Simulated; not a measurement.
## GdCu2: parallel and opposed starts

A self-consistent run ends on one state, which hangs on the start. Several orders of GdCu2 are therefore started and their energies compared.

Program: an electronic-structure code. Level of theory: PBE with U = 6 eV on Gd f; plane-wave spin-polarised DFT, collinear, default PAW files, self-consistent single point. Results are calculated unless marked as measured.

In doubt: warnings of the run leave room for a lower electronic state (steps 3, 4), so energies may not be the lowest and differences between runs may mislead.

## Step 1: The structure

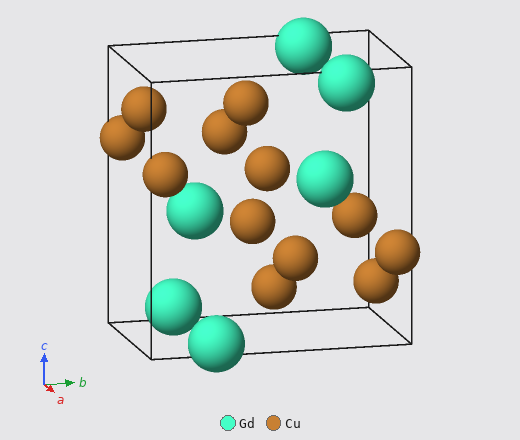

Start, viewed slightly off an axis; gadolinium teal, copper orange. This picture shows the conventional cell, with its axes. Some periodic images of atoms are drawn too.

## Step 2: Order 1, typed as ferro ++

The first start has every moment pointing the same way.

Input file input.yaml:

```yaml
crystal:
  lattice:
    - [-2.151724835, 3.4411569652, 3.6366622102]
    - [2.151724835, -3.4411569652, 3.6366622102]
    - [2.151724835, 3.4411569652, -3.6366622102]
  atoms:
    - { symbol: Gd, position: [0.7066358, 0.9566358, 0.75], spin: 7.0 }
    - { symbol: Gd, position: [0.2933642, 0.0433642, 0.25], spin: 7.0 }
    - { symbol: Cu, position: [0.88900312, 0.33500907, 0.55399405] }
    - { symbol: Cu, position: [0.11099688, 0.66499093, 0.44600595] }
    - { symbol: Cu, position: [0.71898498, 0.66499093, 0.05399405] }
    - { symbol: Cu, position: [0.28101502, 0.33500907, 0.94600595] }
magnetization:
  spin_polarized: true
kpoints:
  mp_grid: { grid: [12, 12, 12] }
hamiltonian:
  xc: pbe
  hubbard: { sites: [{ species: Gd, l: f, u_eff: 6.0 }] }
scf:
  occupations: { method: fermi_dirac, width: 0.1 }
checkpoint:
  write: ground.run
  compress: false
  write_wavefunctions: false
  write_every: 100000
```

On the command line:

```sh
$ dft run input.yaml --threads 4 --pin off --max-ram 8192MiB --backend cpu --events-out ev --progress --plain --runs-dir out
```

Numbers of over 12 decimals in the logs are rounded to 6 here.

The program printed:

```text
Gd: projections on atomic orbitals take those of the free atom [Kr 4d10] 4f7 5s2 5p6 5d1 6s2, of charge +0.00 (hamiltonian.pseudopotentials.projection_atoms); the dataset's partial waves leave at most 2.5e-4 of an orbital's norm unspanned inside its sphere
Cu: projections on atomic orbitals take those of the free atom [Ne] 3s2 3p6 3d10 4s1, of charge +0.00 (hamiltonian.pseudopotentials.projection_atoms); the dataset's partial waves leave at most 2.0e-6 of an orbital's norm unspanned inside its sphere
Engine: dft, aarch64-unknown-linux-gnu
Pseudopotentials: kind: paw
Pseudopotential: Gd, paw, valence charge 18, recommended cutoff 420 eV (normal), Gd.paw
Pseudopotential: Cu, paw, valence charge 19, recommended cutoff 420 eV (normal), Cu.paw
Functional definition: PBE
  parameter kappa = 0.804
  parameter beta = 0.066725
  exchange = pbe_x(kappa = kappa, mu = beta*pi^2/3)
  correlation = pbe_c(beta = beta)
Crystal: 6 atoms, lattice volume = 107.710 Å³
Basis set: ecut = 420 eV, 2117 PW (Γ)
Bands: 76, of which v1, the nominal top of the filled ones, is band 56 counted from 1 (55 counted from 0)
Symmetry: 8 space group operations
Space group: Imma (ITA 74), of the structure as read, at distance tolerance 4.8e-5 Å
Magnetic group: BNS 74.554 (UNI 652), of the structure as read, at distance tolerance 4.8e-5 Å
k-points: 280 of 1728
Non-local potential: Gd, projectors of the file, l = 0: 3, l = 1: 2, l = 2: 2, l = 3: 3
Non-local potential: Cu, projectors of the file, l = 0: 3, l = 1: 2, l = 2: 3, l = 3: 1
PAW form: soft (Blöchl's): semilocal exchange-correlation on the pseudo side does not see the compensation charge
PAW one-centre angular grid: Gd, 590 points (default); XC on 64 Gauss nodes
PAW one-centre angular grid: Cu, 590 points (default); XC on 64 Gauss nodes
Initial density: superposition of atomic densities (chi_scale 0.1, normalization cell, long waves kept (reshape's long-wave potential 0.00 eV rms))
Starting moments: Σ|m| = 14 μB on 2 of 6 sites
Initial wavefunctions: pseudopotential atomic-orbital guess
Functional: x = pbe(κ = 0.804, μ = 0.219515), c = pbe(β = 0.066725)
SCF iter   1: F=—  HF=-45190.954188 eV  |F-HF|=—  |Δ(HF+E_count)|=         —  Δρ=3.28e-1 (↑3.28e-1 ↓3.23e-1)  dr2=3.75e2  dr2_m=2.90e-1  M=14.140 μB ∫|m|=14.600 μB  β_m=0.30  ethr=3.10e-3  ⟨swp⟩=5.6  Hψ=129269  notcnv=0  defer=155
Mixer restart at iter 1: flushing history
preconditioner: auto → Kerker (q_TF=auto, 2.746 Å⁻¹)  [metal: Δε(μ)=0.000 eV  Ē_g=9.153 eV  σ=0.100 eV  W_gap=0.00  n_scr=36 (ndim 8)  ℏωp=31.2 eV  f_vac=0.000  D(μ)=14.65/eV (n_scr^D=230)]
spin=Collinear: Kerker preconditioning applied to the charge; magnetization (m = ρ↑ − ρ↓) channel mixes plain (no charge-response kernel on spin).
SCF iter   2: F=—  HF=-45179.886751 eV  |F-HF|=—  |Δ(HF+E_count)|=    1.11e1  Δρ=1.34e-1 (↑1.32e-1 ↓1.34e-1)  dr2=3.68e1  dr2_m=4.30e-1  M=14.513 μB ∫|m|=14.518 μB  β_m=0.26  ethr=3.10e-3  ⟨swp⟩=4.0  Hψ=127869  notcnv=0  defer=668
SCF iter   3: F=—  HF=-45165.857128 eV  |F-HF|=—  |Δ(HF+E_count)|=    1.40e1  Δρ=4.46e-2 (↑3.46e-2 ↓4.46e-2)  dr2=2.23e0  dr2_m=3.49e-1  M=14.560 μB ∫|m|=14.575 μB  β_m=0.42  ethr=3.10e-3  ⟨swp⟩=3.3  Hψ=112625  notcnv=0  defer=1896
SCF iter   4: F=—  HF=-45166.016276 eV  |F-HF|=—  |Δ(HF+E_count)|=   1.59e-1  Δρ=2.76e-2 (↑2.46e-2 ↓2.76e-2)  dr2=2.08e0  dr2_m=1.45e-1  M=14.673 μB ∫|m|=14.770 μB  β_m=0.71  ethr=1.99e-3  ⟨swp⟩=3.0  Hψ=96550  notcnv=0  defer=1917
SCF iter   5: F=—  HF=-45166.617440 eV  |F-HF|=—  |Δ(HF+E_count)|=   6.01e-1  Δρ=2.44e-2 (↑2.44e-2 ↓2.16e-2)  dr2=1.63e0  dr2_m=8.02e-3  M=14.763 μB ∫|m|=14.845 μB  β_m=0.60  ethr=1.86e-3  ⟨swp⟩=2.6  Hψ=76251  notcnv=0  defer=1863
SCF iter   6: F=—  HF=-45166.548399 eV  |F-HF|=—  |Δ(HF+E_count)|=   6.90e-2  Δρ=2.08e-2 (↑2.08e-2 ↓1.91e-2)  dr2=1.28e0  dr2_m=1.63e-3  M=14.770 μB ∫|m|=14.853 μB  β_m=0.80  ethr=1.45e-3  ⟨swp⟩=2.0  Hψ=54623  notcnv=0  defer=3145
SCF iter   7: F=—  HF=-45166.423794 eV  |F-HF|=—  |Δ(HF+E_count)|=   1.25e-1  Δρ=1.08e-2 (↑1.08e-2 ↓1.07e-2)  dr2=4.32e-1  dr2_m=1.09e-4  M=14.760 μB ∫|m|=14.847 μB  β_m=0.90  ethr=1.14e-3  ⟨swp⟩=2.0  Hψ=49140  notcnv=0  defer=3167
SCF iter   8: F=—  HF=-45166.393497 eV  |F-HF|=—  |Δ(HF+E_count)|=   3.03e-2  Δρ=7.59e-3 (↑7.59e-3 ↓7.44e-3)  dr2=2.24e-1  dr2_m=1.27e-4  M=14.766 μB ∫|m|=14.856 μB  β_m=0.74  ethr=3.85e-4  ⟨swp⟩=1.6  Hψ=53335  notcnv=0  defer=3011
SCF iter   9: F=—  HF=-45166.376085 eV  |F-HF|=—  |Δ(HF+E_count)|=         —  Δρ=5.08e-3 (↑5.07e-3 ↓5.08e-3)  dr2=1.06e-1  dr2_m=8.61e-5  M=14.773 μB ∫|m|=14.868 μB  β_m=0.74  ethr=2.00e-4  ⟨swp⟩=1.0  Hψ=42742  notcnv=0  defer=2998
Mixer restart at iter 9: flushing history
SCF iter  10: F=—  HF=-45166.398486 eV  |F-HF|=—  |Δ(HF+E_count)|=   2.24e-2  Δρ=8.47e-3 (↑8.47e-3 ↓7.88e-3)  dr2=1.53e-1  dr2_m=1.65e-4  M=14.782 μB ∫|m|=14.899 μB  β_m=0.31  ethr=9.46e-5  ⟨swp⟩=2.0  Hψ=77196  notcnv=0  defer=2988
SCF iter  11: F=—  HF=-45166.365539 eV  |F-HF|=—  |Δ(HF+E_count)|=   3.29e-2  Δρ=2.77e-3 (↑2.77e-3 ↓2.54e-3)  dr2=1.30e-2  dr2_m=6.26e-5  M=14.783 μB ∫|m|=14.891 μB  β_m=0.70  ethr=9.46e-5  ⟨swp⟩=2.1  Hψ=66697  notcnv=0  defer=2849
SCF iter  12: F=—  HF=-45166.360251 eV  |F-HF|=—  |Δ(HF+E_count)|=   5.29e-3  Δρ=8.85e-4 (↑8.85e-4 ↓7.61e-4)  dr2=1.40e-3  dr2_m=1.12e-5  M=14.794 μB ∫|m|=14.901 μB  β_m=0.81  ethr=1.16e-5  ⟨swp⟩=2.5  Hψ=75895  notcnv=0  defer=2862
SCF iter  13: F=—  HF=-45166.360282 eV  |F-HF|=—  |Δ(HF+E_count)|=   3.08e-5  Δρ=3.08e-4 (↑3.08e-4 ↓2.38e-4)  dr2=1.53e-4  dr2_m=5.85e-6  M=14.797 μB ∫|m|=14.904 μB  β_m=0.80  ethr=1.25e-6  ⟨swp⟩=2.0  Hψ=58297  notcnv=0  defer=2862
SCF iter  14: F=—  HF=-45166.360242 eV  |F-HF|=—  |Δ(HF+E_count)|=   3.91e-5  Δρ=1.59e-4 (↑1.59e-4 ↓1.59e-4)  dr2=9.22e-5  dr2_m=2.05e-7  M=14.800 μB ∫|m|=14.907 μB  β_m=0.89  ethr=1.36e-7  ⟨swp⟩=2.0  Hψ=60631  notcnv=0  defer=2862
SCF iter  15: F=—  HF=-45166.360244 eV  |F-HF|=—  |Δ(HF+E_count)|=   1.90e-6  Δρ=6.77e-5 (↑6.41e-5 ↓6.77e-5)  dr2=1.44e-5  dr2_m=4.53e-8  M=14.801 μB ∫|m|=14.909 μB  β_m=0.94  ethr=8.24e-8  ⟨swp⟩=1.3  Hψ=43361  notcnv=0  defer=2862
SCF iter  16: F=—  HF=-45166.360244 eV  |F-HF|=—  |Δ(HF+E_count)|=   5.92e-7  Δρ=4.13e-6 (↑3.73e-6 ↓4.13e-6)  dr2=1.98e-8  dr2_m=9.67e-9  M=14.802 μB ∫|m|=14.910 μB  β_m=0.97  ethr=1.28e-8  ⟨swp⟩=2.1  Hψ=56750  notcnv=0  defer=2862
SCF iter  17: F=-45166.360244 eV  HF=-45166.360244 eV  |F-HF|=1.46e-11  |Δ(HF+E_count)|=   3.54e-8  Δρ=1.33e-6 (↑1.02e-6 ↓1.33e-6)  dr2=2.33e-9  dr2_m=8.75e-10  M=14.802 μB ∫|m|=14.911 μB  ethr=1.77e-11  ⟨swp⟩=2.0  Hψ=128009  notcnv=0
SCF 1 converged in 17 iterations: F = -45166.360244 eV  dr2 = 2.33e-9
  greatest PAW one-centre occupation: 1.000 electrons in one spin orbital (limit 2), on the Cu atom at site 5 (counted from 0), in its partial waves of l = 0
SCF converged after 17 iterations
Magnetization: 14.8023 μB (63.4012 up, 48.5988 down)
Absolute magnetization: 14.9140 μB (∫|ρ↑−ρ↓|, with the PAW one-centre terms)
Spin contamination: 0.0448 ħ² per cell (⟨S²⟩ above its minimum at these occupations)
Per-site moments (μB) at R_I (Å): [(7.125112, 1.219926), (7.125112, 1.219926), (-0.00453862, 1.023723), (-0.00453862, 1.023723), (-0.00453862, 1.023723), (-0.00453862, 1.023723)]
Free energy (F): -45166.360244 eV
Harris-Foulkes:  -45166.360244 eV  (|F-HF|=1.46e-11)
Internal energy: -45166.230772 eV  (E = F + TS)
E sigma→0 (E₀):  -45166.295508 eV
Entropy (-TS):   -0.129472 eV (-21.579 meV/atom)
Fermi energy:    15.086068 eV
--- Per-component energies (eV) ---
  E_band       = -1597.823743
  E_kinetic    = 2012.596067
  E_local      = -22545.127615  (includes V_loc(G=0)·N_el)
  E_nonlocal   = 2116.851689
  E_hartree    = 9913.259349
  E_xc         = -828.504904
  E_vxc        = -972.823009  (∫ρ·V_xc dr)
  E_hubbard    = 0.136502  (on-site DFT+U / exact-exchange correction)
  E_vhub       = -41.827274  (the Hubbard potential's part of the band-sum identity)
  E_paw        = -19537.336002  (= ΣΔE_a)
  E_vpaw       = -1994.009006  (= ΣTr[D̂ρ^β])
  E_aug_tail   = 0.001200  (compensation charges beyond the density's cutoff)
  E_ewald      = -16298.107058
  E_smearing   = -0.129472  (= −TS)
  E_closure    = 0.000000  (closes the sum)
  Σ components = -45166.360244   (vs F -45166.360244, Δ=0.00e0)
Occupation matrices written to <dir>
```

It took 2.5 min on 4 threads of Arm Neoverse V1, shared host; peak memory 3.5 GiB; 9.7 min of CPU time.

The column dr2 measures how far the density is from self-consistency, as an energy; F and HF (Harris–Foulkes) agree once it is small.

Site moment by atom:

```
atom  site moment (μB)
 Gd1              7.13
 Gd2              7.13
 Cu3              0.00
 Cu4              0.00
 Cu5              0.00
 Cu6              0.00
```

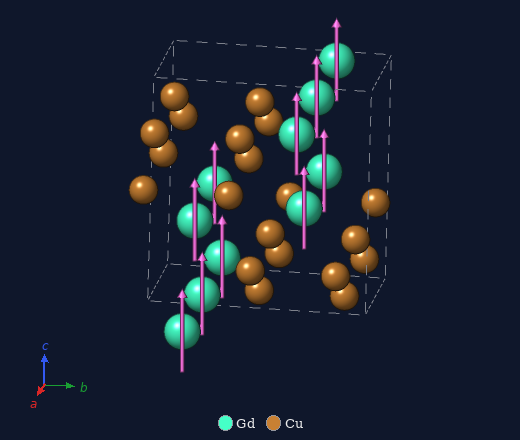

Site moment as arrows, the longest 7.13 μB. Up and down stand for the sign. Arrows give size and sign along the axis of quantisation, drawn up and down the page. 2×1×1 conventional cells are drawn. Some periodic images of atoms are drawn too.

The run ends ferromagnetic, with moments up to 7.13 μB.

## Step 3: Order 2, typed as antiferro +−

Now an order with opposed moments, at the same cutoff and smearing.

Edit input.yaml of step 2 so:

```diff
@@ -7,3 +7,3 @@
     - { symbol: Gd, position: [0.7066358, 0.9566358, 0.75], spin: 7.0 }
-    - { symbol: Gd, position: [0.2933642, 0.0433642, 0.25], spin: 7.0 }
+    - { symbol: Gd, position: [0.2933642, 0.0433642, 0.25], spin: -7.0 }
     - { symbol: Cu, position: [0.88900312, 0.33500907, 0.55399405] }
```

The program printed:

```text
[...]
Crystal: 6 atoms, lattice volume = 107.710 Å³
Basis set: ecut = 420 eV, 2117 PW (Γ)
Bands: 76, of which v1, the nominal top of the filled ones, is band 56 counted from 1 (55 counted from 0)
Symmetry: 4 space group operations
[...]
k-points: 280 of 1728 (time reversal used)
[...]
Starting moments: Σ|m| = 14 μB on 2 of 6 sites
Starting magnetic order: antiferromagnet; an inversion exchanges its spin sublattices: spin-degenerate at every k-point
[...]
SCF iter   1: F=—  HF=-45191.015589 eV  |F-HF|=—  |Δ(HF+E_count)|=         —  Δρ=3.26e-1 (↑3.26e-1 ↓3.26e-1)  dr2=3.77e2  dr2_m=2.98e-1  M=-0.000 μB ∫|m|=14.678 μB  β_m=0.30  ethr=3.10e-3  ⟨swp⟩=5.6  Hψ=133199  notcnv=0  defer=308
[...]
SCF iter  18: F=-45166.349241 eV  HF=-45166.349241 eV  |F-HF|=1.09e-10  |Δ(HF+E_count)|=   2.53e-8  Δρ=1.11e-6 (↑1.03e-6 ↓1.11e-6)  dr2=3.47e-9  dr2_m=1.45e-10  M=-0.000 μB ∫|m|=14.661 μB  ethr=3.78e-11  ⟨swp⟩=1.9  Hψ=118926  notcnv=0
SCF 1 converged in 18 iterations: F = -45166.349241 eV  dr2 = 3.47e-9
[...]
WARN: an SCF from ferromagnetic starting moments (-7.00, -7.00, 0.00, 0.00, 0.00, 0.00 Bohr magnetons, atom by atom) was not made, by what the run has read of turns of its moments that order reads lower: the deck asks for what bars it, or types moments that do (magnetization.spin_polarized, in the input reference, names some of the keys), or the run goes by scf.lower_state_search: light, the default, which as a rule tries one only behind a close that has lost an order of both signs, or on which an open d or half-filled 4f shell of a PAW file has lost a moment that was set nearer to Hund's than to what is left; [rest of the remark cut]
SCF converged after 18 iterations
Magnetization: -0.0000 μB (56.0000 up, 56.0000 down)
Absolute magnetization: 14.6739 μB (∫|ρ↑−ρ↓|, with the PAW one-centre terms)
[...]
Per-site moments (μB) at R_I (Å): [(7.099220, 1.219926), (-7.099220, 1.219926), (-0.00031939, 1.023723), (0.0003194, 1.023723), (0.0003194, 1.023723), (-0.00031939, 1.023723)]
Free energy (F): -45166.349241 eV
[...]
Internal energy: -45166.225885 eV  (E = F + TS)
E sigma→0 (E₀):  -45166.287563 eV
Entropy (-TS):   -0.123356 eV (-20.559 meV/atom)
Fermi energy:    15.076337 eV
[...]
Occupation matrices written to <dir>
```

It took 4.8 min on 4 threads; peak memory 3.6 GiB.

Site moment by atom:

```
atom  site moment (μB)
 Gd1              7.10
 Gd2             -7.10
 Cu3              0.00
 Cu4              0.00
 Cu5              0.00
 Cu6              0.00
```

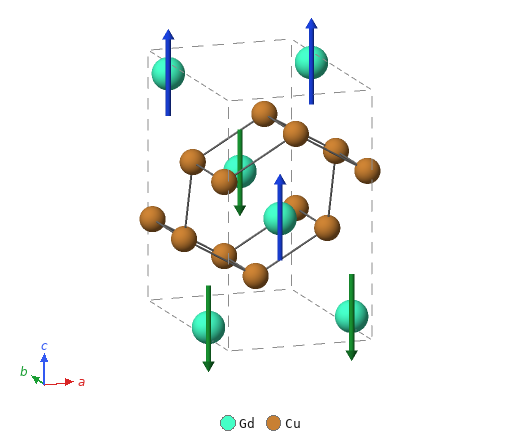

Site moment as arrows, the longest 7.10 μB. Up and down stand for the sign. Arrows give size and sign along the axis of quantisation, drawn up and down the page. The two directions have two colours. Some periodic images of atoms are drawn too.

The run ends antiferromagnetic, with moments up to 7.10 μB, 1.83 meV an atom above the first run in free energy.

## Step 4: Start 3: antiferro q=(1/2,1/2,1/2) +−−+

Wavevectors q are in fractions of the reciprocal vectors of the first cell as typed.

This order needs a doubled cell of 12 atoms.

input.yaml, the sections that differ from step 3:

```yaml
crystal:
  lattice:
    - [-4.30344967, 6.8823139304, 7.2733244204]
    - [0.0, 0.0, 7.2733244204]
    - [0.0, 6.8823139304, 0.0]
  atoms:
    - { symbol: Gd, position: [0.5, 0.9566358, 0.75], spin: 7.0 }
    - { symbol: Gd, position: [0.0, 0.9566358, 0.75], spin: -7.0 }
    - { symbol: Gd, position: [0.0, 0.0433642, 0.25], spin: -7.0 }
    - { symbol: Gd, position: [0.5, 0.0433642, 0.25], spin: 7.0 }
    - { symbol: Cu, position: [0.0, 0.33500907, 0.55399405] }
    - { symbol: Cu, position: [0.5, 0.33500907, 0.55399405] }
    - { symbol: Cu, position: [0.5, 0.66499093, 0.44600595] }
    - { symbol: Cu, position: [0.0, 0.66499093, 0.44600595] }
    - { symbol: Cu, position: [0.0, 0.66499093, 0.05399405] }
    - { symbol: Cu, position: [0.5, 0.66499093, 0.05399405] }
    - { symbol: Cu, position: [0.5, 0.33500907, 0.94600595] }
    - { symbol: Cu, position: [0.0, 0.33500907, 0.94600595] }
kpoints:
  mp_grid: { grid: [6, 12, 12] }
# magnetization, hamiltonian, scf, checkpoint: as in step 3
```

The program printed:

```text
[...]
Free energy (F): -90332.700648 eV
[...]
Internal energy: -90332.454738 eV  (E = F + TS)
E sigma→0 (E₀):  -90332.577693 eV
Entropy (-TS):   -0.245910 eV (-20.492 meV/atom)
Fermi energy:    15.077665 eV
[...]
Occupation matrices written to <dir>
[key lines of the parts left out:]
SCF converged after 15 iterations
Magnetization: 0.0000 μB (112.0000 up, 112.0000 down)
```

The job ended after 4.7 min (4 threads; peak memory 6.4 GiB).

Site moment by atom:

```
atom  site moment (μB)
 Gd1              7.10
 Gd2             -7.10
 Gd3             -7.10
 Gd4              7.10
 Cu5              0.00
 Cu6              0.00
 Cu7              0.00
 Cu8              0.00
 Cu9              0.00
Cu10              0.00
Cu11              0.00
Cu12              0.00
```

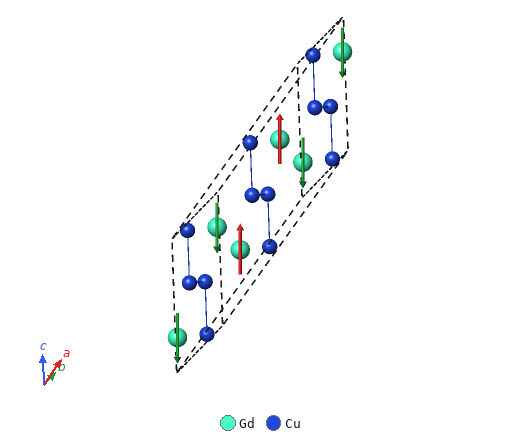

Site moment as arrows, the longest 7.10 μB. Up and down stand for the sign. Arrows give size and sign along the axis of quantisation, drawn up and down the page. The two directions have two colours. Some periodic images of atoms are drawn too.

The run ends antiferromagnetic, with moments up to 7.10 μB, 1.65 meV an atom above the first run in free energy.

## Step 5: Order 4, typed as antiferro q=(0,1/2,0) +−−+

This order needs a doubled cell of 12 atoms.

This run holds the same structure in another cell (a 10.899 → 5.449 Å, b 7.273 → 10.899 Å, c 6.882 → 5.449 Å, α 90.0 → 133.5°, β 50.8 → 101.7°, γ 48.1 → 96.3°).

input.yaml, the sections that differ from step 4:

```yaml
crystal:
  lattice:
    - [-2.151724835, 3.4411569652, 3.6366622102]
    - [4.30344967, -6.8823139304, 7.2733244204]
    - [2.151724835, 3.4411569652, -3.6366622102]
  atoms:
    - { symbol: Gd, position: [0.7066358, 0.4783179, 0.75], spin: 7.0 }
    - { symbol: Gd, position: [0.7066358, 0.9783179, 0.75], spin: -7.0 }
    - { symbol: Gd, position: [0.2933642, 0.0216821, 0.25], spin: -7.0 }
    - { symbol: Gd, position: [0.2933642, 0.5216821, 0.25], spin: 7.0 }
    - { symbol: Cu, position: [0.88900312, 0.167504535, 0.55399405] }
    - { symbol: Cu, position: [0.88900312, 0.667504535, 0.55399405] }
    - { symbol: Cu, position: [0.11099688, 0.332495465, 0.44600595] }
    - { symbol: Cu, position: [0.11099688, 0.832495465, 0.44600595] }
    - { symbol: Cu, position: [0.71898498, 0.332495465, 0.05399405] }
    - { symbol: Cu, position: [0.71898498, 0.832495465, 0.05399405] }
    - { symbol: Cu, position: [0.28101502, 0.167504535, 0.94600595] }
    - { symbol: Cu, position: [0.28101502, 0.667504535, 0.94600595] }
kpoints:
  mp_grid: { grid: [12, 6, 12] }
# magnetization, hamiltonian, scf, checkpoint: as in step 4
```

The program printed:

```text
Gd: projections on atomic orbitals take those of the free atom [Kr 4d10] 4f7 5s2 5p6 5d1 6s2, of charge +0.00 (hamiltonian.pseudopotentials.projection_atoms); the dataset's partial waves leave at most 2.5e-4 of an orbital's norm unspanned inside its sphere
Cu: projections on atomic orbitals take those of the free atom [Ne] 3s2 3p6 3d10 4s1, of charge +0.00 (hamiltonian.pseudopotentials.projection_atoms); the dataset's partial waves leave at most 2.0e-6 of an orbital's norm unspanned inside its sphere
Engine: dft, aarch64-unknown-linux-gnu
Pseudopotentials: kind: paw
[...]
with nothing else changed it takes a maximum of at least 9.80 GiB, with nothing to spare, and 10.78 GiB leaves up to a tenth: --max-ram 10.78GiB where that set the maximum, else more of the term that did, and with no share typed, where 10.78 GiB is over 0.88 of the host's memory or its container's limit, a share of 0.88 or more that holds the maximum too (--max-ram-frac F), where one does; The budget is ten elevenths [...]
```

Elapsed: 20 s, on 4 threads; peak memory 2.6 GiB.

The program refused the input before any cycle.

The program's message: “Error: memory limit exceeded: the `scf loop` phase needs 9.79 GiB against the run's memory maximum of 8.00 GiB; largest carriers: wavefunctions 4.62 GiB, hubbard atomic tables 2.25 GiB, open shells' s …”

The program's reason: memory limit exceeded: the `scf loop` phase needs 9.79 GiB against the run's memory maximum of 8.00 GiB.

(Continued in part 2 of 2.)

[Logs and program files are shortened in this print: banners, set-up blocks, solver, clock and traceback lines can be left out without a mark of their own.]

[Logs are printed without paths, hosts, clocks, repeated set-up lines and the standing remarks that a program may print on its own settings, such as how far it seeks lower states.]

[Hosts, paths, dates, database ids (printed as entryN), source tags and the programs' standing remarks are cut or masked in the printed files.]

[Where a cell is said to come from a database of computed structures, the database is the Materials Project.]
